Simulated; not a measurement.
Single-point calculation of Rb2AgBiI6 (charge +1)

The run: single-point calculation of Rb2AgBiI6 (Fm-3m, 10 atoms in the cell, total charge +1). Method and program: DFT r2SCAN, scalar-relativistic, plane waves, PAW, no spin polarisation.

The structure derives from a Materials Project entry.

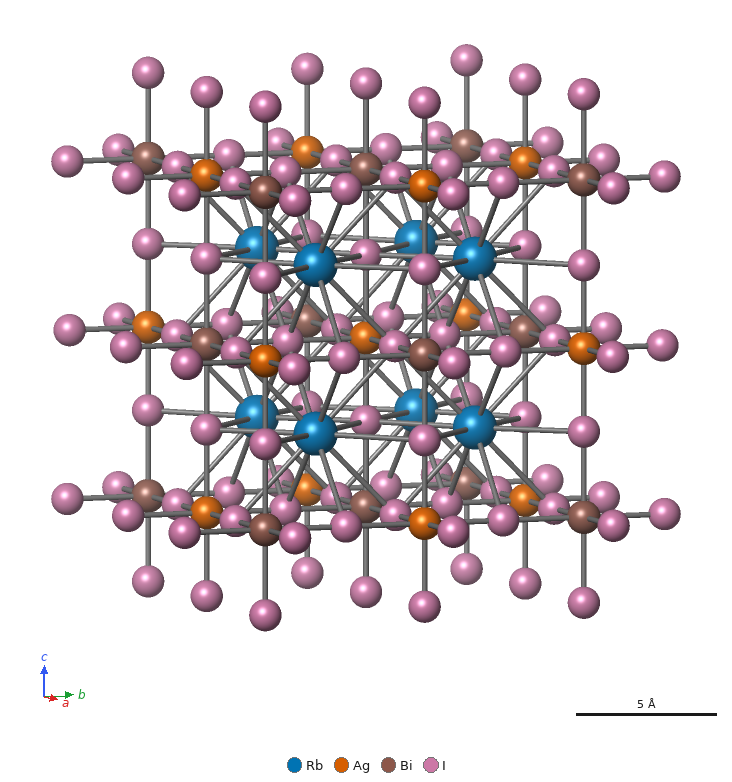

Figure 1. The input geometry (ball-and-stick view of the cell 4 times as large as that of the calculation, set on its symmetry axes, seen slightly off an axis; bonded neighbours outside the cell are drawn too). An atom can appear more than once, as a periodic image. Near neighbours in the periodic cell (some may lie outside the picture): Rb has 12 I at 4.31 Å; Ag has 6 I at 3.01 Å; Bi has 6 I at 3.09 Å; I has 1 Ag at 3.01 Å, 1 Bi at 3.09 Å and 4 Rb at 4.31 Å.

The input
```yaml
crystal:
  lattice:
    - [0.0, 6.098839, 6.098839]
    - [6.098839, 0.0, 6.098839]
    - [6.098839, 6.098839, 0.0]
  atoms:
    - { symbol: Rb, position: [0.75, 0.75, 0.75] }
    - { symbol: Rb, position: [0.25, 0.25, 0.25] }
    - { symbol: Ag, position: [0.5, 0.5, 0.5] }
    - { symbol: Bi, position: [0.0, 0.0, 0.0] }
    - { symbol: I, position: [0.746567, 0.253433, 0.253433] }
    - { symbol: I, position: [0.253433, 0.253433, 0.746567] }
    - { symbol: I, position: [0.253433, 0.746567, 0.746567] }
    - { symbol: I, position: [0.253433, 0.746567, 0.253433] }
    - { symbol: I, position: [0.746567, 0.253433, 0.746567] }
    - { symbol: I, position: [0.746567, 0.746567, 0.253433] }
total_charge: 1.0
basis:
  ecutwfc: 500
  fft_grid_basis: typed
kpoints:
  mp_grid: { grid: [4, 4, 4] }
hamiltonian:
  xc: r2scan
  pseudopotentials: { kind: paw }
scf:
  occupations: { method: gaussian, width: 0.05 }
output:
  forces: true
  stress: true
  eigenvalues: true
  bader: true
  write_density: true
  volumetric_format: npy
```

Command:
```bash
dft run input.yaml --threads 2 --pin off --max-ram 4096MiB --backend cpu --events-out ev --progress --plain --runs-dir out
```

The program's output
```
Engine: dft, aarch64-unknown-linux-gnu
Pseudopotentials: kind: paw
Pseudopotential: Rb, paw, valence charge 9, recommended cutoff 500 eV (meta_gga), Rb.paw
Pseudopotential: Ag, paw, valence charge 19, recommended cutoff 500 eV (meta_gga), Ag.paw
Pseudopotential: Bi, paw, valence charge 15, recommended cutoff 500 eV (meta_gga), Bi.paw
Pseudopotential: I, paw, valence charge 17, recommended cutoff 500 eV (meta_gga), I.paw
Functional definition: r2SCAN
  parameter k0 = 0.174
  parameter k1 = 0.065
  parameter a1 = 4.9479
  exchange = r2scan_x(k0 = k0, k1 = k1, a1 = a1)
  correlation = r2scan_c
Crystal: 10 atoms, lattice volume = 453.703 Å³
Basis set: ecut = 500 eV, 11575 PW (Γ), exchange–correlation on 256×256×256 points (64 copies of the dense FFT grid, shifted against one another)
Bands: 92, of which v1, the nominal top of the filled ones, is band 77 counted from 1 (76 counted from 0)
Symmetry: 48 space group operations
Space group: Fm-3m (ITA 225), of the structure as read, at distance tolerance 7.7e-5 Å
k-points: 8 of 64
Non-local potential: Rb, projectors of the file, l = 0: 3, l = 1: 2, l = 2: 2
Non-local potential: Ag, projectors of the file, l = 0: 3, l = 1: 2, l = 2: 2, l = 3: 1
Non-local potential: Bi, projectors of the file, l = 0: 2, l = 1: 2, l = 2: 2, l = 3: 2
Non-local potential: I, projectors of the file, l = 0: 2, l = 1: 2, l = 2: 2, l = 3: 2
PAW form: soft (Blöchl's): semilocal exchange-correlation on the pseudo side does not see the compensation charge
PAW frozen core: Rb, regenerated for the run's functional (the file was generated under x = pbe(κ = 0.804, μ = 0.2195149727645171), c = pbe(β = 0.06672455060314922))
PAW frozen core: Ag, regenerated for the run's functional (the file was generated under x = pbe(κ = 0.804, μ = 0.2195149727645171), c = pbe(β = 0.06672455060314922))
PAW frozen core: Bi, regenerated for the run's functional (the file was generated under x = pbe(κ = 0.804, μ = 0.2195149727645171), c = pbe(β = 0.06672455060314922))
PAW frozen core: I, regenerated for the run's functional (the file was generated under x = pbe(κ = 0.804, μ = 0.2195149727645171), c = pbe(β = 0.06672455060314922))
PAW one-centre angular grid: Rb, 302 points (default); XC on 160 Gauss nodes
PAW one-centre angular grid: Ag, 590 points (default); XC on 160 Gauss nodes
PAW one-centre angular grid: Bi, 590 points (default); XC on 160 Gauss nodes
PAW one-centre angular grid: I, 590 points (default); XC on 160 Gauss nodes
Initial density: superposition of atomic densities (neutral atoms scaled as one to the charged cell's electrons: chi_scale 0, normalization atom), corrected by the library's trained network
Initial wavefunctions: pseudopotential atomic-orbital guess
Functional: x = r2scan, c = r2scan; τ floored in thin density (d = 2e-4 eV/Å³)
SCF iter   1: F=—  HF=-71752.480441 eV  |F-HF|=—  |Δ(HF+E_count)|=         —  Δρ=1.53e-2  dr2=1.27e0  dr2_τ=1.24e-2  ethr=1.77e-3  ⟨swp⟩=9.1  Hψ=3231  notcnv=0  defer=21
preconditioner: auto → LDOS  [insulator: Δε(μ)=0.067 eV  Ē_g=11.050 eV  σ=0.050 eV  W_gap=0.59  n_scr=88 (ndim 8)  ℏωp=14.7 eV  f_vac=0.188  D(μ)=14.38/eV (n_scr^D=112)  ε∞_Penn≈2.8  β→1.0]
SCF iter   2: F=—  HF=-71752.171927 eV  |F-HF|=—  |Δ(HF+E_count)|=   3.09e-1  Δρ=6.33e-3  dr2=2.86e-1  dr2_τ=9.87e-3  ethr=8.28e-4  ⟨swp⟩=3.0  Hψ=1551  notcnv=0  defer=77
SCF iter   3: F=—  HF=-71752.130663 eV  |F-HF|=—  |Δ(HF+E_count)|=   4.13e-2  Δρ=4.49e-3  dr2=1.45e-1  dr2_τ=1.26e-3  ethr=1.87e-4  ⟨swp⟩=3.0  Hψ=1354  notcnv=0  defer=53
automatic band count: iteration 3 solves 89 bands in place of 92: the levels show a gap, and the empty bands left out lie too high to hold charge; the band table lists the bands solved (type scf.n_extra_bands for more)
SCF iter   4: F=—  HF=-71752.113695 eV  |F-HF|=—  |Δ(HF+E_count)|=   1.70e-2  Δρ=2.34e-3  dr2=5.90e-2  dr2_τ=5.32e-4  ethr=9.46e-5  ⟨swp⟩=5.0  Hψ=1614  notcnv=0  defer=75
automatic band count: iteration 4 solves 92 bands in place of 89: the levels no longer show a gap clear of their residuals, so the SCF keeps every band
SCF iter   5: F=—  HF=-71752.102042 eV  |F-HF|=—  |Δ(HF+E_count)|=   1.17e-2  Δρ=1.02e-3  dr2=6.33e-3  dr2_τ=8.07e-5  ethr=3.85e-5  ⟨swp⟩=2.9  Hψ=1012  notcnv=0  defer=77
SCF iter   6: F=—  HF=-71752.100758 eV  |F-HF|=—  |Δ(HF+E_count)|=   1.28e-3  Δρ=3.48e-4  dr2=8.66e-4  dr2_τ=1.92e-5  ethr=4.14e-6  ⟨swp⟩=2.0  Hψ=1211  notcnv=0  defer=77
SCF iter   7: F=—  HF=-71752.100678 eV  |F-HF|=—  |Δ(HF+E_count)|=   8.04e-5  Δρ=8.34e-5  dr2=4.49e-5  dr2_τ=1.31e-6  ethr=5.66e-7  ⟨swp⟩=2.0  Hψ=1239  notcnv=0  defer=77
SCF iter   8: F=—  HF=-71752.100951 eV  |F-HF|=—  |Δ(HF+E_count)|=   2.74e-4  Δρ=2.34e-5  dr2=2.52e-6  dr2_τ=9.79e-8  ethr=2.93e-8  ⟨swp⟩=2.0  Hψ=940  notcnv=0  defer=77
SCF iter   9: F=—  HF=-71752.100952 eV  |F-HF|=—  |Δ(HF+E_count)|=   5.41e-7  Δρ=5.02e-6  dr2=1.83e-7  dr2_τ=3.14e-9  ethr=1.65e-9  ⟨swp⟩=2.0  Hψ=1266  notcnv=0  defer=77
SCF iter  10: F=-71752.100952 eV  HF=-71752.100952 eV  |F-HF|=2.59e-8  |Δ(HF+E_count)|=   7.77e-8  Δρ=2.33e-6  dr2=3.77e-8  dr2_τ=5.98e-10  ethr=6.54e-11  ⟨swp⟩=19.4  Hψ=4701  notcnv=0
SCF 1 converged in 10 iterations: F = -71752.100952 eV  dr2 = 3.77e-8
  greatest PAW one-centre occupation: 1.002 electrons in one spin orbital (limit 2), on the Ag atom at site 2 (counted from 0), in its partial waves of l = 1
```

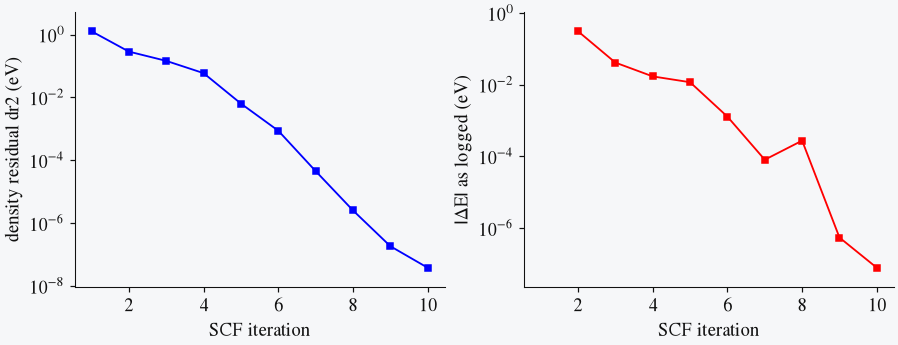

Figure 2. Convergence of the self-consistent field: density residual dr2 and size of the energy change against the SCF iteration. The residual falls at every step.

```
SCF converged after 10 iterations
Free energy (F): -71752.100952 eV
Harris-Foulkes:  -71752.100952 eV  (|F-HF|=2.59e-8)
Internal energy: -71752.084045 eV  (E = F + TS)
E sigma→0 (E₀):  -71752.092498 eV
Entropy (-TS):   -0.016907 eV (-1.691 meV/atom)
Fermi energy:    3.332549 eV
--- Per-component energies (eV) ---
  E_band       = -3377.419365
  E_kinetic    = 2329.269928
  E_local      = -21535.153806  (includes V_loc(G=0)·N_el)
  E_nonlocal   = 445.131163
  E_hartree    = 10096.899496
  E_xc         = -1280.836293
  E_vxc        = -1541.450014  (∫ρ·V_xc dr)
  E_paw        = -48913.580948  (= ΣΔE_a)
  E_vpaw       = -3364.656284  (= ΣTr[D̂ρ^β])
  E_aug_tail   = -0.000419  (compensation charges beyond the density's cutoff)
  E_vtau       = 95.649516  (kinetic-family band-sum trace: ∫τ·v_τ [+ j·A + Jᵃ·Aᵃ] dr)
  E_ewald      = -12894.323865
  E_core_change = 0.510700  (= ΣΔE_core)
  E_smearing   = -0.016907  (= −TS)
  E_closure    = -0.000000  (closes the sum)
  E_deformation_potential = 10.140750  (in the stress; not in F)
  Σ components = -71752.100952   (vs F -71752.100952, Δ=0.00e0)
--- Forces (eV/Å), atoms counted from 1 ---
  atom   1  Rb     0.00000000     0.00000000    -0.00000000
  atom   2  Rb     0.00000000     0.00000000    -0.00000000
  atom   3  Ag     0.00000000    -0.00000000    -0.00000000
  atom   4  Bi    -0.00000000     0.00000000     0.00000000
  atom   5  I     -0.03185882     0.00000000     0.00000000
  atom   6  I      0.00000000     0.00000000    -0.03185882
  atom   7  I      0.03185882     0.00000000     0.00000000
  atom   8  I      0.00000000    -0.03185882    -0.00000000
  atom   9  I      0.00000000     0.03185882     0.00000000
  atom  10  I      0.00000000     0.00000000     0.03185882
  max |Σ_I F_I| component: 1.36e-17 eV/Å
--- Stress (GPa, compression-positive) ---
       -0.992089      -0.000000      -0.000000
        0.000000      -0.992089      -0.000000
       -0.000000      -0.000000      -0.992089
  P = ⅓ Tr σ = -0.9921 GPa (-9.921 kbar)
--- Band table (eV; the first three rows and the last of 8) ---
  k-point 0: bands = ["-89.6690", "-52.3157", "-52.3157", "-52.3157", "-41.2979", "-41.2975", "-41.2975", "-41.2975", "-41.2975", "-41.2975", "-41.2402", "-41.2402", "-41.2402", "-41.2399", "-41.2399", "-41.2399", "-41.2398", "-41.2398", "-41.2398", "-41.2394", "-41.2394", "-41.2394", "-41.0842", "-41.0841", "-41.0841", "-41.0841", "-41.0840", "-41.0840", "-41.0831", "-41.0831", "-41.0830", "-41.0830", "-41.0830", "-41.0827", "-23.1364", "-23.1362", "-20.2080", "-20.2080", "-20.1852", "-20.1852", "-20.1852", "-9.1865", "-8.1913", "-8.1913", "-8.1913", "-7.9754", "-7.9754", "-6.6438", "-6.6438", "-6.6438", "-6.6379", "-6.6379", "-6.6379", "-6.4388", "-0.1686", "-0.1686", "0.0911", "0.0911", "0.0911", "0.1909", "0.1909", "0.1909", "0.9412", "1.8161", "1.8161", "1.8161", "2.6895", "2.6895", "2.6895", "2.8001", "2.8001", "2.8001", "3.2777", "3.2777", "3.3478", "3.3478", "3.3478", "6.0176", "6.0176", "6.0176", "7.8287", "8.3932", "8.4667", "9.3075", "9.3075", "9.6686", "9.6686", "9.6686", "10.3193", "10.3193", "10.3193", "12.0033"]
  k-point 1: bands = ["-89.6690", "-52.3157", "-52.3157", "-52.3157", "-41.2978", "-41.2975", "-41.2975", "-41.2975", "-41.2975", "-41.2975", "-41.2402", "-41.2402", "-41.2402", "-41.2399", "-41.2399", "-41.2399", "-41.2398", "-41.2398", "-41.2397", "-41.2395", "-41.2395", "-41.2395", "-41.0841", "-41.0841", "-41.0840", "-41.0840", "-41.0840", "-41.0840", "-41.0831", "-41.0831", "-41.0830", "-41.0830", "-41.0830", "-41.0828", "-23.1363", "-23.1362", "-20.2080", "-20.2080", "-20.1852", "-20.1852", "-20.1852", "-9.1417", "-8.3004", "-8.1690", "-8.1690", "-8.0030", "-8.0030", "-6.6419", "-6.6409", "-6.6409", "-6.6365", "-6.6365", "-6.6346", "-6.3406", "-0.4103", "-0.4103", "-0.3166", "0.2013", "0.2013", "0.2069", "0.6091", "0.6091", "1.4398", "1.8420", "1.8779", "1.8779", "2.5457", "2.5457", "2.6504", "2.6504", "2.7138", "2.7746", "2.8549", "2.8549", "3.2382", "3.2417", "3.2417", "5.4259", "6.6510", "6.6510", "8.2617", "8.7976", "8.9675", "9.5809", "9.5809", "9.8448", "10.0279", "10.0279", "10.3837", "10.4854", "10.4854", "11.6402"]
  k-point 2: bands = ["-89.6690", "-52.3157", "-52.3157", "-52.3157", "-41.2977", "-41.2977", "-41.2975", "-41.2975", "-41.2975", "-41.2975", "-41.2401", "-41.2401", "-41.2401", "-41.2400", "-41.2400", "-41.2400", "-41.2397", "-41.2397", "-41.2396", "-41.2396", "-41.2396", "-41.2396", "-41.0841", "-41.0841", "-41.0840", "-41.0840", "-41.0840", "-41.0840", "-41.0831", "-41.0831", "-41.0830", "-41.0830", "-41.0829", "-41.0828", "-23.1363", "-23.1363", "-20.2080", "-20.2080", "-20.1852", "-20.1852", "-20.1852", "-9.0864", "-8.4136", "-8.1350", "-8.1350", "-8.0423", "-8.0423", "-6.6430", "-6.6367", "-6.6367", "-6.6364", "-6.6364", "-6.6276", "-6.2487", "-0.5664", "-0.5164", "-0.5164", "0.2140", "0.2140", "0.2192", "1.4196", "1.4196", "1.5578", "1.5578", "1.6045", "2.0684", "2.1503", "2.1503", "2.3153", "2.3153", "2.6782", "2.9858", "2.9928", "2.9928", "3.0031", "3.0700", "3.0700", "4.8792", "7.2439", "7.2439", "8.9882", "9.0467", "9.7649", "9.7656", "10.0055", "10.0055", "10.1821", "10.1821", "10.3916", "10.8486", "10.8486", "11.0141"]
  k-point 7: bands = ["-89.6690", "-52.3157", "-52.3157", "-52.3157", "-41.2977", "-41.2977", "-41.2975", "-41.2975", "-41.2975", "-41.2975", "-41.2401", "-41.2401", "-41.2399", "-41.2398", "-41.2398", "-41.2398", "-41.2398", "-41.2398", "-41.2398", "-41.2398", "-41.2395", "-41.2395", "-41.0841", "-41.0841", "-41.0841", "-41.0841", "-41.0840", "-41.0840", "-41.0831", "-41.0831", "-41.0830", "-41.0830", "-41.0829", "-41.0829", "-23.1363", "-23.1363", "-20.2080", "-20.2080", "-20.1852", "-20.1852", "-20.1852", "-9.0664", "-8.3430", "-8.2032", "-8.2032", "-8.0588", "-8.0180", "-6.6452", "-6.6355", "-6.6355", "-6.6331", "-6.6331", "-6.6251", "-6.2154", "-0.5245", "-0.0884", "0.1455", "0.1793", "0.1793", "0.2282", "0.3222", "0.3222", "1.6814", "1.8254", "1.8254", "1.8469", "2.3028", "2.3028", "2.4154", "2.5912", "2.6253", "2.6253", "2.7521", "2.8287", "3.0475", "3.0475", "3.6532", "6.2730", "6.4995", "6.4995", "8.8851", "9.7483", "9.7483", "9.9715", "10.0306", "10.5190", "10.5190", "10.6295", "10.7102", "10.9030", "10.9030", "10.9582"]
--- Bader charges: 10 sites ---
  site symbol  charge [e]  shift [e]
     0     Rb      0.9133     0.0000
     1     Rb      0.9133     0.0000
     2     Ag      0.4940     0.0000
     3     Bi      1.1959     0.0000
     4      I     -0.4194     0.0000
     5      I     -0.4194     0.0000
     6      I     -0.4194     0.0000
     7      I     -0.4194     0.0000
     8      I     -0.4194     0.0000
     9      I     -0.4194     0.0000
  estimated error of the sums over rays = 3.4e-4 e
```

Results in brief

```tsv
quantity	value
outcome	converged
space group (tolerance 0.01 Å)	Fm-3m (225)
electrons treated	153
free energy	−71752.1010 eV
Fermi energy	3.333 eV
gap on the k-point mesh	none (metallic)
pressure	−0.99 GPa
largest force (length of the vector)	0.032 eV/Å
hardware	2 threads of Arm Neoverse N1, 98 GiB of memory available, shared host
wall time	1.7 min (CPU time 3.3 min)
peak memory	2.1 GiB
```

The cell is charged and computed with a neutralising background, so its energy and pressure depend on the cell and aren't those of a real crystal. Spin–orbit coupling is left out, which matters for Bi. The cell holds an odd number of electrons but the run has no spin polarisation, so a band is left half filled.
